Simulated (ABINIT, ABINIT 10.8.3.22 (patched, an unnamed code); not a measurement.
## Converging GW for RbBH4 (F-43m) in ABINIT

Wanted: a converged G0W0 gap of RbBH4 (F-43m), or an estimate of the limit.

Main program and level: ABINIT 10.8.3.22 (patched build); PBEsol and many-body steps on it, plane waves.

### 1. The starting structure

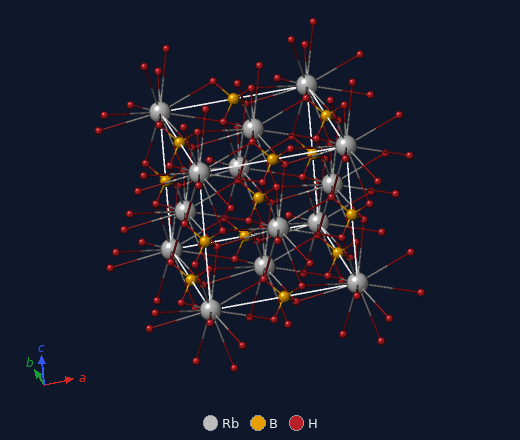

Start, viewed from a free direction; rubidium light grey, boron orange, hydrogen red. This picture shows the conventional cell, with its axes. Some periodic images of atoms are drawn too.

As a file:

```cif
data_structure
_symmetry_space_group_name_H-M 'F-43m'
_symmetry_Int_Tables_number 216
_cell_length_a 6.9065
_cell_length_b 6.9065
_cell_length_c 6.9065
_cell_angle_alpha 90.000
_cell_angle_beta 90.000
_cell_angle_gamma 90.000
_cell_volume 329.44
loop_
_atom_site_label
_atom_site_type_symbol
_atom_site_symmetry_multiplicity
_atom_site_Wyckoff_symbol
_atom_site_fract_x
_atom_site_fract_y
_atom_site_fract_z
_atom_site_occupancy
Rb1 Rb 4 a 0.00000 0.00000 0.00000 1
B1 B 4 b 0.50000 0.00000 0.00000 1
H1 H 16 e 0.10242 0.39758 0.10242 1
```

The cell and positions are those that the Materials Project relaxed with its own functionals (PBE, PBE+U or r2SCAN), kept fixed.

### 2. Empty states on the mesh, 2×2×2 mesh, 155 bands

This step: ABINIT 10.8.3.22 (patched build); DFT, PBEsol, plane waves, norm-conserving pseudopotentials.

The sums over transitions need many empty states on a uniform mesh; this step solves for them.

run.abi

```
acell 3*1.0 Angstrom
rprim 
  -0.000000000000 3.453240220000 3.453240220000
  3.453240220000 -0.000000000000 3.453240220000
  3.453240220000 3.453240220000 -0.000000000000
ntypat 3
znucl 37 5 1
natom 6
typat 1 2 3 3 3 3
xred 
  0.000000000000 0.000000000000 0.000000000000
  0.500000000000 0.500000000000 0.500000000000
  0.602415200000 0.602415200000 0.602415200000
  0.192754400000 0.602415200000 0.602415200000
  0.602415200000 0.602415200000 0.192754400000
  0.602415200000 0.192754400000 0.602415200000
pp_dirpath "pseudos"
pseudos "Rb.upf, B.upf, H.upf"
ecut 34
ngkpt 2 2 2
nshiftk 1
shiftk 0 0 0
kptopt 1
chksymbreak 0
iscf -2
irdden 1
istwfk *1
nband 155
nbdbuf 14
tolwfr 1e-09
nstep 60
prtvol 0
indata_prefix "in"
outdata_prefix "out"
tmpdata_prefix "tmp"
```

Run with:

```bash
abinit run.abi > log
```

Numbers of over 12 decimals in the logs are rounded to 6 here.

The program printed:

```text
.Version 10.8.3.22 of ABINIT. v10.8.2 released Aug 2026.

 Symmetries : space group F-4 3 m (#216); Bravais cF (face-center cubic)
[... echo of the input left out ...]
== DATASET  1 ==================================================================
-   mpi_nproc: 1, omp_nthreads: -1 (-1 if OMP is not activated)

--- !DatasetInfo
iteration_state: {dtset: 1, }
dimensions: {natom: 6, nkpt: 3, mband: 155, nsppol: 1, nspinor: 1, nspden: 1, mpw: 5290, }
cutoff_energies: {ecut:  34.0, pawecutdg:  -1.0, }
[...]
2.60543    2.60543    2.60543    2.63173    2.63173    2.66715    2.72237    2.74942
   2.74942    2.74942    2.78627    2.78627    2.78628    2.86536    2.88851    2.89042
   2.89142    2.89252    2.89649
 prteigrs : prtvol=0 or 1, do not print more k-points.

== END DATASET(S) ==============================================================
================================================================================

 -outvars: echo values of variables after computation  --------
            nband         155
             nkpt           3
          spgroup         216
 [... the other variables as echoed above ...]

 Calculation completed.
```

Run time: 89 s. Hardware: 1 MPI rank of Arm Neoverse V1, shared host; peak memory 0.12 GiB.

This step gave:

| Quantity | Value |
| --- | --- |
| gap | 5.909 eV |
| k of the valence top | 0, 0, 0 |
| k of the conduction bottom | 0.5, 0.5, 0 |
| least direct gap | 6.018 eV |
| k points computed | 3 |
| lowest point of the top converged band, above the valence top | 74.3886 eV |

On this mesh the gap is 5.909 eV.

The density comes from a self-consistent run that is not shown.

### 3. Screening, 2×2×2 mesh, 24 bands, screening to 62.6 eV

The RPA dielectric matrix is built and inverted for each q.

This step: RPA screening on PBEsol, plane waves, norm-conserving pseudopotentials.

run.abi, as its differences from that of step 2:

```diff
@@ -24,10 +24,11 @@
 chksymbreak 0
-iscf -2
-irdden 1
 istwfk *1
-nband 155
-nbdbuf 14
-tolwfr 1e-09
-nstep 60
-prtvol 0
+occopt 1
+irdwfk 1
+optdriver 3
+nband 24
+ecuteps 2.3
+inclvkb 2
+awtr 1
+symchi 1
 indata_prefix "in"
```

Run with:

```bash
abinit run.abi > log
```

The program printed:

```text
.Version 10.8.3.22 of ABINIT. v10.8.2 released Aug 2026.

 Symmetries : space group F-4 3 m (#216); Bravais cF (face-center cubic)
[... echo of the input left out ...]
== DATASET  1 ==================================================================
-   mpi_nproc: 1, omp_nthreads: -1 (-1 if OMP is not activated)

--- !DatasetInfo
iteration_state: {dtset: 1, }
dimensions: {natom: 6, nkpt: 3, mband: 24, nsppol: 1, nspinor: 1, nspden: 1, mpw: 5290, }
cutoff_energies: {ecut:  34.0, pawecutdg:  -1.0, }
electrons: {nelect:   1.60000000E+01, charge:   0.00000000E+00, occopt:   1.00000000E+00, tsmear:   1.00000000E-02, }

 SCREENING: Calculation of the susceptibility and dielectric matrices

 Based on a program developped by R.W. Godby, V. Olevano, G. Onida, and L. Reining.
 Incorporated in ABINIT by V. Olevano, G.-M. Rignanese, and M. Torrent.
.Using double precision arithmetic ; gwpc =  8

[... cell and pseudopotentials left out ...]
--------------------------------------------------------------------------------

 ==== K-mesh for the wavefunctions ====
 Number of points in the irreducible wedge :     3
[... list of points left out ...]
 Together with 24 symmetry operations and time-reversal symmetry
 yields     8 points in the full Brillouin Zone.

 ==== Q-mesh for the screening function ====
 Number of points in the irreducible wedge :     3
[... list of points left out ...]
 Together with 24 symmetry operations and time-reversal symmetry
 yields     8 points in the full Brillouin Zone.

 setmesh: FFT mesh size selected  =    32x   32x   32
          total number of points  =        32768

 vcoul_init : cutoff-mode = AUXILIARY_FUNCTION
 q-points for optical limit:   1
     1)      0.000010    0.000020    0.000030

- screening: taking advantage of time-reversal symmetry
- Maximum band index for partially occupied states nbvw = 8
- Remaining bands to be divided among processors   nbcw = 16
- Number of bands treated by each node ~16

 Number of electrons calculated from density =   16.0000; Expected =   16.0000
 average of density, n =  0.028788
 r_s =    2.0241
 omega_plasma =   16.3667 [eV]

 calculating chi0 at frequencies [eV] :
  1    0.000000E+00    0.000000E+00
  2    0.000000E+00    1.636674E+01

--------------------------------------------------------------------------------
  q-point number  1        q = ( 0.000000, 0.000000, 0.000000) [r.l.u.]
--------------------------------------------------------------------------------
[... chi0 elements left out ...]
 For q-point:  0.000010 0.000020 0.000030
  dielectric constant =   2.3311
  dielectric constant without local fields =   2.6396

  Average fulfillment of the sum rule on Im[epsilon] for q-point    1 :     34.32  [%]
[... wings left out ...]
  q-point number  2        q = ( 0.500000, 0.000000, 0.000000) [r.l.u.]
--------------------------------------------------------------------------------
[... chi0 elements left out ...]
  Average fulfillment of the sum rule on Im[epsilon] for q-point    2 :     52.18  [%]

 [... 1 further q-points ...]
```

It took 4 s on 1 MPI rank; peak memory 0.14 GiB.

This step gave:

```yaml
eps_infinity_with_local_fields_on_this_mesh_along_the_program_s_q_direction: 2.331
the_same_without_local_fields: 2.640
plasma_frequency: 16.37 eV
plane_waves_in_the_screening_matrix: 89
```

Local fields lower ε∞ by 12 %. On a Γ-centred mesh this coarse the value itself is usually too large, while a short band sum pulls it down.

### 4. 24 bands, 62.6 eV

The self-energy is evaluated for the states that the input lists, and the levels follow from it, in one-shot runs by the linearised quasiparticle equation.

This step: G0W0 on PBEsol, plane waves, norm-conserving pseudopotentials.

run.abi, as its differences from that of step 3:

```diff
@@ -27,8 +27,17 @@
 irdwfk 1
-optdriver 3
+optdriver 4
 nband 24
+gwcalctyp 0
+ecutsigx 34
+symsigma 1
+nkptgw 2
+kptgw 
+  0.0000000000 0.0000000000 0.0000000000
+  0.5000000000 0.5000000000 0.0000000000
+bdgw 
+  6 12
+  7 10
 ecuteps 2.3
-inclvkb 2
-awtr 1
-symchi 1
+irdscr 1
+ppmodel 1
 indata_prefix "in"
```

Run with:

```bash
abinit run.abi > log
```

The program printed:

```text
.Version 10.8.3.22 of ABINIT. v10.8.2 released Aug 2026.

 Symmetries : space group F-4 3 m (#216); Bravais cF (face-center cubic)
[... echo of the input left out ...]
== DATASET  1 ==================================================================
-   mpi_nproc: 1, omp_nthreads: -1 (-1 if OMP is not activated)

--- !DatasetInfo
iteration_state: {dtset: 1, }
dimensions: {natom: 6, nkpt: 3, mband: 24, nsppol: 1, nspinor: 1, nspden: 1, mpw: 5290, }
cutoff_energies: {ecut:  34.0, pawecutdg:  -1.0, }
electrons: {nelect:   1.60000000E+01, charge:   0.00000000E+00, occopt:   1.00000000E+00, tsmear:   1.00000000E-02, }

 SIGMA: Calculation of the GW corrections

 Based on a program developped by R.W. Godby, V. Olevano, G. Onida, and L. Reining.
 Incorporated in ABINIT by V. Olevano, G.-M. Rignanese, and M. Torrent.
.Using double precision arithmetic ; gwpc =  8

[... cell and pseudopotentials left out ...]
--------------------------------------------------------------------------------

 ==== K-mesh for the wavefunctions ====
 Number of points in the irreducible wedge :     3
[... list of points left out ...]
 Together with 24 symmetry operations and time-reversal symmetry
 yields     8 points in the full Brillouin Zone.

 ==== Q-mesh for screening function ====
 Number of points in the irreducible wedge :     3
[... list of points left out ...]
 Together with 24 symmetry operations and time-reversal symmetry
 yields     8 points in the full Brillouin Zone.

 vcoul_init : cutoff-mode = AUXILIARY_FUNCTION
 q-points for optical limit:   1
     1)      0.000010    0.000020    0.000030
 setmesh: FFT mesh size selected  =    50x   50x   50
          total number of points  =       125000

 Number of electrons calculated from density =   16.0000; Expected =   16.0000
 average of density, n =  0.028788
 r_s =    2.0241
 omega_plasma =   16.3667 [eV]

 === KS Band Gaps ===
  >>>> For spin  1
   Minimum direct gap =   6.0181 [eV], located at k-point      :   0.5000  0.5000  0.0000
   Fundamental gap    =   5.9086 [eV], Top of valence bands at :   0.0000  0.0000  0.0000
                                       Bottom of conduction at :   0.5000  0.5000  0.0000
 SIGMA fundamental parameters:
 PLASMON POLE MODEL  1
 number of plane-waves for SigmaX                 5209
 number of plane-waves for SigmaC and W             89
 number of plane-waves for wavefunctions          5209
 number of bands                                    24
 number of independent spin polarizations            1
 number of spinorial components                      1
 number of k-points in IBZ                           3
 number of q-points in IBZ                           3
 number of symmetry operations                      24
 number of k-points in BZ                            8
 number of q-points in BZ                            8
 number of frequencies for dSigma/dE                 9
 frequency step for dSigma/dE [eV]                0.25
 number of omega for Sigma on real axis              0
 max omega for Sigma on real axis  [eV]           0.00
 zcut for avoiding poles [eV]                     0.10

 EPSILON^-1 parameters (SCR file):
 dimension of the eps^-1 matrix on file             89
 dimension of the eps^-1 matrix used                89
 number of plane-waves for wavefunctions          5209
 number of bands                                    24
 number of q-points in IBZ                           3
 number of frequencies                               2
 number of real frequencies                          1
 number of imag frequencies                          1

 matrix elements of self-energy operator (all in [eV])

 Perturbative Calculation

--- !SelfEnergy_ee
iteration_state: {dtset: 1, }
kpoint     : [   0.000,    0.000,    0.000, ]
spin       : 1
KS_gap     :    6.167
QP_gap     :    8.973
Delta_QP_KS:    2.806
data: !SigmaeeData |
     Band     E0 <VxcDFT>   SigX SigC(E0)      Z dSigC/dE  Sig(E)    E-E0       E
        6  -2.776 -12.269 -16.117   2.602   0.824  -0.213 -13.296  -1.027  -3.803
        7  -2.776 -12.269 -16.117   2.602   0.824  -0.213 -13.296  -1.027  -3.803
        8  -2.776 -12.269 -16.117   2.602   0.824  -0.213 -13.296  -1.027  -3.803
        9   3.392  -7.687  -3.475  -2.168   0.870  -0.149  -5.908   1.779   5.171
       10   4.738  -7.771  -3.324  -1.957   0.881  -0.135  -5.576   2.195   6.933
       11   4.738  -7.771  -3.324  -1.957   0.881  -0.135  -5.576   2.195   6.933
       12   4.738  -7.771  -3.324  -1.957   0.881  -0.135  -5.576   2.195   6.933

--- !SelfEnergy_ee
iteration_state: {dtset: 1, }
kpoint     : [   0.500,    0.500,    0.000, ]
spin       : 1
KS_gap     :    6.018
QP_gap     :    8.773
Delta_QP_KS:    2.755
data: !SigmaeeData |
     Band     E0 <VxcDFT>   SigX SigC(E0)      Z dSigC/dE  Sig(E)    E-E0       E
        7  -2.885 -12.215 -16.036   2.566   0.825  -0.212 -13.251  -1.036  -3.921
        8  -2.885 -12.215 -16.036   2.566   0.825  -0.212 -13.251  -1.036  -3.921
        9   3.133  -6.780  -2.852  -1.980   0.883  -0.133  -5.061   1.719   4.853
       10   5.481  -7.575  -3.010  -2.186   0.879  -0.138  -5.485   2.090   7.571

== END DATASET(S) ==============================================================
================================================================================

 -outvars: echo values of variables after computation  --------
           etotal      0.0000000000E+00
            nband          24
             nkpt           3
          spgroup         216
 [... the other variables as echoed above ...]

 Calculation completed.
```

Elapsed: 3.9 s, on 1 MPI rank; peak memory 0.16 GiB.

Numbers from this step:

* G0W0 gap on the points computed: 8.656 eV
* starting gap on the mesh: 5.909 eV
* k of the valence top: 0, 0, 0
* k of the conduction bottom: 0.5, 0.5, 0
* Z at the valence top: 0.824
* Z at the conduction bottom: 0.883
* least direct G0W0 gap on the computed points: 8.774 eV

The gap on the mesh goes from 5.91 eV to 8.66 eV, a correction of +2.75 eV.

### 5. Screening, 2×2×2 mesh, 62 bands, screening to 114.3 eV

This step: RPA screening on PBEsol, plane waves, norm-conserving pseudopotentials.

run.abi, as its differences from that of step 4:

```diff
@@ -27,17 +27,8 @@
 irdwfk 1
-optdriver 4
-nband 24
-gwcalctyp 0
-ecutsigx 34
-symsigma 1
-nkptgw 2
-kptgw 
-  0.0000000000 0.0000000000 0.0000000000
-  0.5000000000 0.5000000000 0.0000000000
-bdgw 
-  6 12
-  7 10
-ecuteps 2.3
-irdscr 1
-ppmodel 1
+optdriver 3
+nband 62
+ecuteps 4.2
+inclvkb 2
+awtr 1
+symchi 1
 indata_prefix "in"
```

Run with:

```bash
abinit run.abi > log
```

The program printed:

```text
.Version 10.8.3.22 of ABINIT. v10.8.2 released Aug 2026.

 Symmetries : space group F-4 3 m (#216); Bravais cF (face-center cubic)
[... echo of the input left out ...]
== DATASET  1 ==================================================================
-   mpi_nproc: 1, omp_nthreads: -1 (-1 if OMP is not activated)

--- !DatasetInfo
iteration_state: {dtset: 1, }
dimensions: {natom: 6, nkpt: 3, mband: 62, nsppol: 1, nspinor: 1, nspden: 1, mpw: 5290, }
cutoff_energies: {ecut:  34.0, pawecutdg:  -1.0, }
electrons: {nelect:   1.60000000E+01, charge:   0.00000000E+00, occopt:   1.00000000E+00, tsmear:   1.00000000E-02, }

 SCREENING: Calculation of the susceptibility and dielectric matrices

 Based on a program developped by R.W. Godby, V. Olevano, G. Onida, and L. Reining.
 Incorporated in ABINIT by V. Olevano, G.-M. Rignanese, and M. Torrent.
.Using double precision arithmetic ; gwpc =  8

[... cell and pseudopotentials left out ...]
--------------------------------------------------------------------------------

 ==== K-mesh for the wavefunctions ====
 Number of points in the irreducible wedge :     3
[... list of points left out ...]
 Together with 24 symmetry operations and time-reversal symmetry
 yields     8 points in the full Brillouin Zone.

 ==== Q-mesh for the screening function ====
 Number of points in the irreducible wedge :     3
[... list of points left out ...]
 Together with 24 symmetry operations and time-reversal symmetry
 yields     8 points in the full Brillouin Zone.

 setmesh: FFT mesh size selected  =    36x   36x   36
          total number of points  =        46656

 vcoul_init : cutoff-mode = AUXILIARY_FUNCTION
 q-points for optical limit:   1
     1)      0.000010    0.000020    0.000030

- screening: taking advantage of time-reversal symmetry
- Maximum band index for partially occupied states nbvw = 8
- Remaining bands to be divided among processors   nbcw = 54
- Number of bands treated by each node ~54

 Number of electrons calculated from density =   16.0000; Expected =   16.0000
 average of density, n =  0.028788
 r_s =    2.0241
 omega_plasma =   16.3667 [eV]

 calculating chi0 at frequencies [eV] :
  1    0.000000E+00    0.000000E+00
  2    0.000000E+00    1.636674E+01

--------------------------------------------------------------------------------
  q-point number  1        q = ( 0.000000, 0.000000, 0.000000) [r.l.u.]
--------------------------------------------------------------------------------
[... chi0 elements left out ...]
 For q-point:  0.000010 0.000020 0.000030
  dielectric constant =   2.3298
  dielectric constant without local fields =   2.6839

  Average fulfillment of the sum rule on Im[epsilon] for q-point    1 :     68.38  [%]
[... wings left out ...]
  q-point number  2        q = ( 0.500000, 0.000000, 0.000000) [r.l.u.]
--------------------------------------------------------------------------------
[... chi0 elements left out ...]
  Average fulfillment of the sum rule on Im[epsilon] for q-point    2 :     77.72  [%]

 [... 1 further q-points ...]
```

Wall time 8.6 s (1 MPI rank); peak memory 0.25 GiB.

Numbers from this step:

| Quantity | Value |
| --- | --- |
| ε∞ with local fields, on this mesh, along the program's q direction | 2.330 |
| the same without local fields | 2.684 |
| plasma frequency | 16.37 eV |
| plane waves in the screening matrix | 259 |

[end of part 1 of 2]

[Paths, hosts, dates, memory and timing lines, banners, echoed tables and standing remarks are left out of the program output.]

[Logs are printed without paths, hosts, clocks, repeated set-up lines and the standing remarks that a program may print on its own settings, such as how far it seeks lower states.]

[Runs of the session that timed out or met a known fault of the program may be left out.]

[Hosts, paths, dates, database ids (printed as entryN), source tags and the programs' standing remarks are cut or masked in the printed files.]

[G0W0 gaps are taken among the corrected bands and points alone; a level outside them can change the order at an edge.]

[Where the unnamed code stands beside ABINIT at settings called matched, ABINIT's density can come from a denser mesh and the files from another edition; pairs whose starting gaps differed by over 0.03 eV were left out, so agreement reads better than it is.]
